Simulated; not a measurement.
# Electron bands of OsSb₂

OsSb₂ (space group Pnnm, No. 58), with a = 5.938 Å, b = 6.696 Å and c = 3.204 Å. The bands below were calculated with the LDA functional (a plane-wave cutoff of 420 eV and 4 × 4 × 6 k-points). Dots are the computed points. Zero is the top of the valence band.

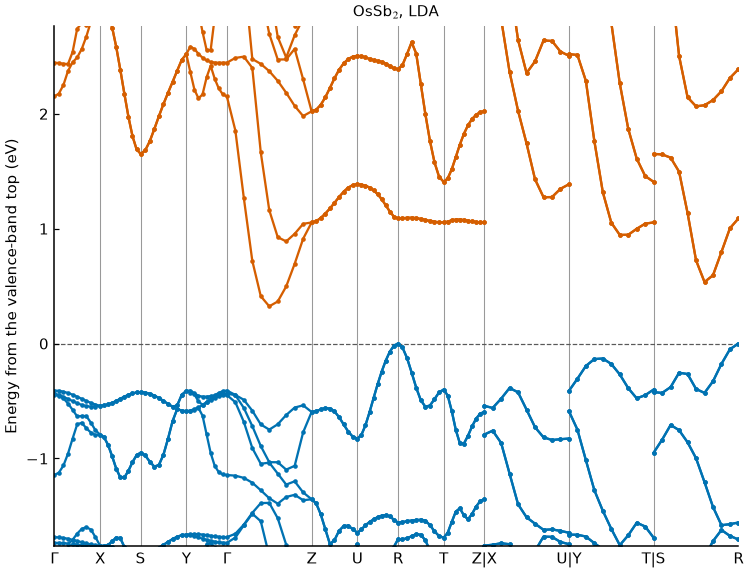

**Where on the path does the valence band peak?** At R.

**Where does the lowest empty state lie?** Between Γ and Z (about 50 % of the way from Γ).

**Is the gap on this path direct, and how large is it?** Indirect, 0.32 eV; the smallest vertical gap is 0.92 eV.

The run leaves out spin–orbit coupling, which for Os and Sb splits and shifts bands noticeably.

Measured cost: 5.4 s on 8 threads of AMD EPYC 9B45 (Zen 5), shared host (SCF and bands, LDA, Sb2Os, 6 atoms, k-mesh 4×4×6, cutoff 420 eV).
